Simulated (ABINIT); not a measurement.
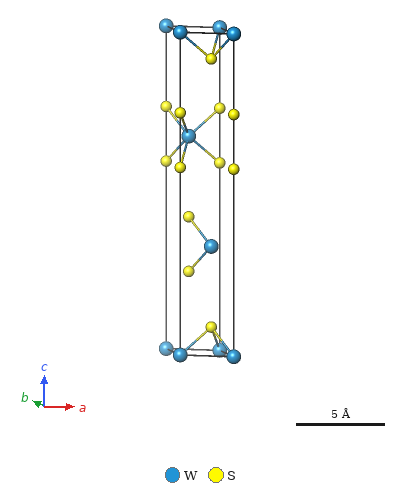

Fig. 1: The input geometry (ball-and-stick view of the cell 3 times as large as that of the calculation, set on its symmetry axes, seen slightly off an axis). An atom can appear more than once, as a periodic image. Near neighbours in the periodic cell (some may lie outside the picture): W has 6 S at 2.39 to 2.42 Å; S has 3 W at 2.39 to 2.42 Å.

**Single-point calculation, with input and output: WS₂**

- system: WS₂ (3 atoms in the cell)
- method: Kohn-Sham DFT of a periodic cell, LDA, PseudoDojo NC SR LDA v0.4.1 standard, no spin polarisation (ABINIT 10.8.3)

The structure derives from an entry of the Crystallography Open Database.

## Input
```
# Pseudopotentials
pp_dirpath "./"
pseudos "W.upf, S.upf"

# Structure
acell 3*1.0
rprim
     2.9838778720     1.7227426866    11.6470041094
    -2.9838778720     1.7227426866    11.6470041094
     0.0000000000    -3.4454853732    11.6470041094
ntypat 2
znucl 74 16
natom 3
typat 1 2 2
xcart
     0.0000000000     0.0000000000     0.0000000000
     0.0000000000     0.0000000000    26.2162415499
     0.0000000000     0.0000000000    20.3007281627

# Plane-wave basis
ecut 35.0

# k points
kptopt 1
ngkpt 8 8 8
nshiftk 1
shiftk 0.0 0.0 0.0

# Exchange and correlation
ixc 7

# Bands and occupations
nband 17
occopt 3
tsmear 0.00183747

# SCF cycle
nstep 100
tolvrs 1.0e-10

# Output
iomode 3
prtwf 0
prtden 0
prteig 0
prtebands 0
enunit 1
```

Run as:
```bash
abinit run.abi > log 2>&1
```

## Output
```
.Version 10.8.3 of ABINIT
 Symmetries : space group R3 m (#160); Bravais hR (rhombohedral)
================================================================================
 Values of the parameters that define the memory need of the present run
     intxc =       0    ionmov =       0      iscf =       7    lmnmax =       8
     lnmax =       8     mgfft =      72  mpssoang =       4    mqgrid =    3001
     natom =       3  nloc_mem =       1    nspden =       1   nspinor =       1
    nsppol =       1      nsym =       6    n1xccc =    2501    ntypat =       2
    occopt =       3   xclevel =       1
       mpw =        3578          nfft =      373248          nkpt =          65
================================================================================
================================================================================

--------------------------------------------------------------------------------
------------- Echo of variables that govern the present computation ------------
--------------------------------------------------------------------------------
 -outvars: echo values of preprocessed input variables --------
            acell      1.0000000000E+00  1.0000000000E+00  1.0000000000E+00 Bohr
              amu      1.83850000E+02  3.20660000E+01
             ecut      3.50000000E+01 Hartree
           enunit           1
                       outvar_i_n : Printing only first  50 k-points.
              ixc           7
                       outvar_i_n : Printing only first  50 k-points.
         kptrlatt        8    0    0      0    8    0      0    0    8
          kptrlen      4.77420458E+01
            natom           3
            nband          17
            ngfft          72      72      72
             nkpt          65
            nstep         100
             nsym           6
           ntypat           2
                       prtocc : prtvol=0, do not print more k-points.
           occopt           3
           prtden           0
        prtebands           0
           prteig           0
            prtwf           0
            rprim      2.9838778720E+00  1.7227426866E+00  1.1647004109E+01
                      -2.9838778720E+00  1.7227426866E+00  1.1647004109E+01
                       0.0000000000E+00 -3.4454853732E+00  1.1647004109E+01
          spgroup         160
           tolvrs      1.00000000E-10
           tsmear      1.83747000E-03 Hartree
            typat      1  2  2
                       outvars : Printing only first  50 k-points.
           xangst      0.0000000000E+00  0.0000000000E+00  0.0000000000E+00
                      -6.7088150810E-17 -3.2146922549E-17  1.3873037574E+01
                       4.0192697257E-17  2.1972931960E-18  1.0742682701E+01
            xcart      0.0000000000E+00  0.0000000000E+00  0.0000000000E+00
                      -1.2677823133E-16 -6.0748879409E-17  2.6216241550E+01
                       7.5953190077E-17  4.1522823587E-18  2.0300728163E+01
             xred      0.0000000000E+00  0.0000000000E+00  0.0000000000E+00
                       7.5030000000E-01  7.5030000000E-01  7.5030000000E-01
                       5.8100000000E-01  5.8100000000E-01  5.8100000000E-01
            znucl       74.00000   16.00000

================================================================================

 chkinp: Checking input parameters for consistency.

================================================================================
== DATASET  1 ==================================================================

--- !DatasetInfo
iteration_state: {dtset: 1, }
dimensions: {natom: 3, nkpt: 65, mband: 17, nsppol: 1, nspinor: 1, nspden: 1, mpw: 3578, }
cutoff_energies: {ecut:  35.0, pawecutdg:  -1.0, }
electrons: {nelect:   2.60000000E+01, charge:   0.00000000E+00, occopt:   3.00000000E+00, tsmear:   1.83747000E-03, }
meta: {optdriver: 0, ionmov: 0, optcell: 0, iscf: 7, paral_kgb: 0, }
...

 Exchange-correlation functional for the present dataset will be:
  LDA: Perdew-Wang 92 LSD fit to Ceperley-Alder data - ixc=7
  J.P.Perdew and Y.Wang, PRB 45, 13244 (1992)

 Real(R)+Recip(G) space primitive vectors, cartesian coordinates (Bohr,Bohr^-1):
 R(1)=  2.9838779  1.7227427 11.6470041  G(1)=  0.1675672  0.0967450  0.0286197
 R(2)= -2.9838779  1.7227427 11.6470041  G(2)= -0.1675672  0.0967450  0.0286197
 R(3)=  0.0000000 -3.4454854 11.6470041  G(3)=  0.0000000 -0.1934899  0.0286197
 Unit cell volume ucvol=  3.5922532E+02 bohr^3
 Angles (23,13,12)=  2.84426949E+01  2.84426949E+01  2.84426949E+01 degrees

 getcut: wavevector=  0.0000  0.0000  0.0000  ngfft=  72  72  72
         ecut(hartree)=     35.000   => boxcut(ratio)=   2.22650

 getcut : COMMENT -
  Note that boxcut > 2.2 ; recall that boxcut=Gcut(box)/Gcut(sphere) = 2
  is sufficient for exact treatment of convolution.
  Such a large boxcut is a waste : you could raise ecut
  e.g. ecut=   43.376244 Hartrees makes boxcut=2

--- Pseudopotential description ------------------------------------------------
- pspini: atom type   1  psp file is ./W.upf
12 -1012 3 -1 1380                            pspcod,pspxc,lmax,lloc,mmax
     nproj     2     2     2     2

- pspini: atom type   2  psp file is ./S.upf
12 -1012 2 -1 1132                            pspcod,pspxc,lmax,lloc,mmax
     nproj     2     2     2     0

   7.42794390E+02                                ecore*ucvol(ha*bohr**3)
--------------------------------------------------------------------------------

================================================================================

--- !BeginCycle
iteration_state: {dtset: 1, }
solver: {iscf: 7, nstep: 100, nline: 4, wfoptalg: 0, }
tolerances: {tolvrs: 1.00E-10, }
...

     iter   Etot(hartree)      deltaE(h)  residm     vres2
 ETOT  1  -98.078513493051    -9.808E+01 1.048E-01 5.400E+02
 ETOT  2  -98.091032851549    -1.252E-02 8.409E-02 2.970E+03
 ETOT  3  -98.142420113814    -5.139E-02 5.848E-03 7.388E+00
 ETOT  4  -98.142493008760    -7.289E-05 1.382E-02 8.971E+00
 ETOT  5  -98.142571760103    -7.875E-05 7.554E-03 8.776E-02
 ETOT  6  -98.142573062207    -1.302E-06 6.002E-03 1.207E-02
 ETOT  7  -98.142573213636    -1.514E-07 1.788E-03 4.088E-04
 ETOT  8  -98.142573220254    -6.618E-09 1.110E-03 2.581E-06
 ETOT  9  -98.142573220292    -3.797E-11 2.902E-04 2.386E-07
 ETOT 10  -98.142573220301    -8.242E-12 2.898E-04 2.502E-09
 ETOT 11  -98.142573220301     1.137E-13 2.277E-04 7.136E-11

 At SCF step   11       vres2   =  7.14E-11 < tolvrs=  1.00E-10 =>converged.

 Cartesian components of stress tensor (hartree/bohr^3)
  sigma(1 1)=  1.40296219E-04  sigma(3 2)=  0.00000000E+00
  sigma(2 2)=  1.40296261E-04  sigma(3 1)=  0.00000000E+00
  sigma(3 3)=  1.25127489E-04  sigma(2 1)=  0.00000000E+00

--- !ResultsGS
iteration_state: {dtset: 1, }
comment   : Summary of ground state results
lattice_vectors:
- [  2.9838779,   1.7227427,  11.6470041, ]
- [ -2.9838779,   1.7227427,  11.6470041, ]
- [  0.0000000,  -3.4454854,  11.6470041, ]
lattice_lengths: [  12.14595,   12.14595,   12.14595, ]
lattice_angles: [ 28.443,  28.443,  28.443, ] # degrees, (23, 13, 12)
lattice_volume:   3.5922532E+02
convergence: {deltae:  1.137E-13, res2:  7.136E-11, residm:  2.277E-04, diffor: null, }
etotal    :  -9.81425732E+01
entropy   :   0.00000000E+00
fermie    :   3.60075005E-01
cartesian_stress_tensor: # hartree/bohr^3
- [  1.40296219E-04,   0.00000000E+00,   0.00000000E+00, ]
- [  0.00000000E+00,   1.40296261E-04,   0.00000000E+00, ]
- [  0.00000000E+00,   0.00000000E+00,   1.25127489E-04, ]
pressure_GPa:  -3.9789E+00
xred      :
- [  0.0000E+00,   0.0000E+00,   0.0000E+00,  W]
- [  7.5030E-01,   7.5030E-01,   7.5030E-01,  S]
- [  5.8100E-01,   5.8100E-01,   5.8100E-01,  S]
cartesian_forces: # hartree/bohr
- [  3.59015546E-18,  -2.55576058E-18,  -1.13383362E-02, ]
- [ -2.04886671E-18,   5.06307227E-19,  -2.39920450E-04, ]
- [ -1.54128875E-18,   2.04945336E-18,   1.15782567E-02, ]
force_length_stats: {min:   2.39920450E-04, max:   1.15782567E-02, mean:   7.71883779E-03, }
...

 Integrated electronic density in atomic spheres:
 ------------------------------------------------
 Atom  Sphere_radius  Integrated_density
    1        2.00000         10.19132271
    2        2.00000          3.96718990
    3        2.00000          3.94101036
================================================================================

 ----iterations are completed or convergence reached----

 Mean square residual over all n,k,spin=   35.073E-08; max=  22.773E-05
 reduced coordinates (array xred) for    3 atoms
       0.000000000000      0.000000000000      0.000000000000
       0.750300000001      0.750300000001      0.750300000001
       0.581000000000      0.581000000000      0.581000000000
 rms dE/dt=  1.0898E-01; max dE/dt=  1.3206E-01; dE/dt below (all hartree)
    1       0.132057649730      0.132057649730      0.132057649730
    2       0.002794355461      0.002794355461      0.002794355461
    3      -0.134852002216     -0.134852002216     -0.134852002216

 cartesian coordinates (angstrom) at end:
    1      0.00000000000000     0.00000000000000     0.00000000000000
    2     -0.00000000000000    -0.00000000000000    13.87303757432379
    3      0.00000000000000     0.00000000000000    10.74268270114961

 cartesian forces (hartree/bohr) at end:
    1      0.00000000000000    -0.00000000000000    -0.01133833623633
    2     -0.00000000000000     0.00000000000000    -0.00023992045020
    3     -0.00000000000000     0.00000000000000     0.01157825668653
 frms,max,avg= 5.4023807E-03 1.1578257E-02   0.000E+00  0.000E+00 -8.514E-11 h/b

 cartesian forces (eV/Angstrom) at end:
    1      0.00000000000000    -0.00000000000000    -0.58304069140931
    2     -0.00000000000000     0.00000000000000    -0.01233720558725
    3     -0.00000000000000     0.00000000000000     0.59537789699656
 frms,max,avg= 2.7780159E-01 5.9537790E-01   0.000E+00  0.000E+00 -4.378E-09 e/A
 length scales=  1.000000000000  1.000000000000  1.000000000000 bohr
              =  0.529177210544  0.529177210544  0.529177210544 angstroms
 Fermi (or HOMO) energy (eV) =   9.79814   Average Vxc (eV)= -11.47612
 Eigenvalues (   eV  ) for nkpt=  65  k points:
 kpt#   1, nband= 17, wtk=  0.00195, kpt=  0.0000  0.0000  0.0000 (reduced coord)
 -65.31904  -29.57699  -29.38771  -29.38771   -6.30001   -4.28273    1.63863    5.77077
   5.77077    7.02205    7.02205    7.77259    8.07457   11.48304   11.48304   11.84397
  11.84397
 prteigrs : prtvol=0 or 1, do not print more k-points.

--- !EnergyTerms
iteration_state     : {dtset: 1, }
comment             : Components of total free energy in Hartree
kinetic             :  2.81501837386452E+01
hartree             :  2.57956404849725E+01
xc                  : -2.28521791857546E+01
Ewald energy        : -5.99631423307845E+01
psp_core            :  2.06776736661793E+00
local_psp           : -8.71104368598018E+01
non_local_psp       :  1.57695935829563E+01
internal            : -9.81425732031489E+01
'-kT*entropy'       : -1.71516140894361E-08
total_energy        : -9.81425732203005E+01
total_energy_eV     : -2.67059546707207E+03
band_energy         : -9.17844658963172E+00
...

 Cartesian components of stress tensor (hartree/bohr^3)
  sigma(1 1)=  1.40296219E-04  sigma(3 2)=  0.00000000E+00
  sigma(2 2)=  1.40296261E-04  sigma(3 1)=  0.00000000E+00
  sigma(3 3)=  1.25127489E-04  sigma(2 1)=  0.00000000E+00

-Cartesian components of stress tensor (GPa)         [Pressure= -3.9789E+00 GPa]
- sigma(1 1)=  4.12765728E+00  sigma(3 2)=  0.00000000E+00
- sigma(2 2)=  4.12765849E+00  sigma(3 1)=  0.00000000E+00
- sigma(3 3)=  3.68137783E+00  sigma(2 1)=  0.00000000E+00

== END DATASET(S) ==============================================================
================================================================================

 -outvars: echo values of variables after computation  --------
            acell      1.0000000000E+00  1.0000000000E+00  1.0000000000E+00 Bohr
           etotal     -9.8142573220E+01
            fcart      3.5901554566E-18 -2.5557605842E-18 -1.1338336236E-02
                      -2.0488667078E-18  5.0630722668E-19 -2.3992045020E-04
                      -1.5412887488E-18  2.0494533575E-18  1.1578256687E-02
            rprim      2.9838778720E+00  1.7227426866E+00  1.1647004109E+01
                      -2.9838778720E+00  1.7227426866E+00  1.1647004109E+01
                       0.0000000000E+00 -3.4454853732E+00  1.1647004109E+01
           strten      1.4029621932E-04  1.4029626058E-04  1.2512748919E-04
                       0.0000000000E+00  0.0000000000E+00  0.0000000000E+00
           xangst      0.0000000000E+00  0.0000000000E+00  0.0000000000E+00
                      -6.7088150810E-17 -3.2146922549E-17  1.3873037574E+01
                       4.0192697257E-17  2.1972931960E-18  1.0742682701E+01
             xred      0.0000000000E+00  0.0000000000E+00  0.0000000000E+00
                       7.5030000000E-01  7.5030000000E-01  7.5030000000E-01
                       5.8100000000E-01  5.8100000000E-01  5.8100000000E-01
 Calculation completed.
```

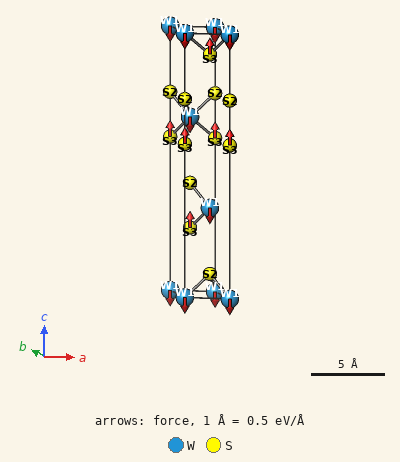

Fig. 2: Forces on the atoms as red arrows (ball-and-stick view of the cell 3 times as large as that of the calculation, set on its symmetry axes, seen slightly off an axis; atoms are numbered from 1 in the order of the input); the smallest are left out. The largest act on S3 (0.60 eV/Å); W1 (0.58 eV/Å). The geometry is not a stationary point of this energy.

## Key numbers

| quantity | value |
| --- | --- |
| outcome | converged |
| space group (tolerance 0.01 Å) | R3m (160) |
| electrons treated | 26 |
| free energy | −2670.5955 eV |
| Fermi energy | 9.798 eV |
| gap on the k-point mesh | 1.10 eV |
| pressure | −3.98 GPa |
| largest force (length of the vector) | 0.595 eV/Å |
| hardware | 1 thread of Intel Xeon @ 2.50GHz (Skylake/Cascade Lake), 16 GiB of memory available, shared host |
| wall time | 12 min |
| peak memory | 0.21 GiB |

## Remarks

Spin–orbit coupling is left out, which matters for W.
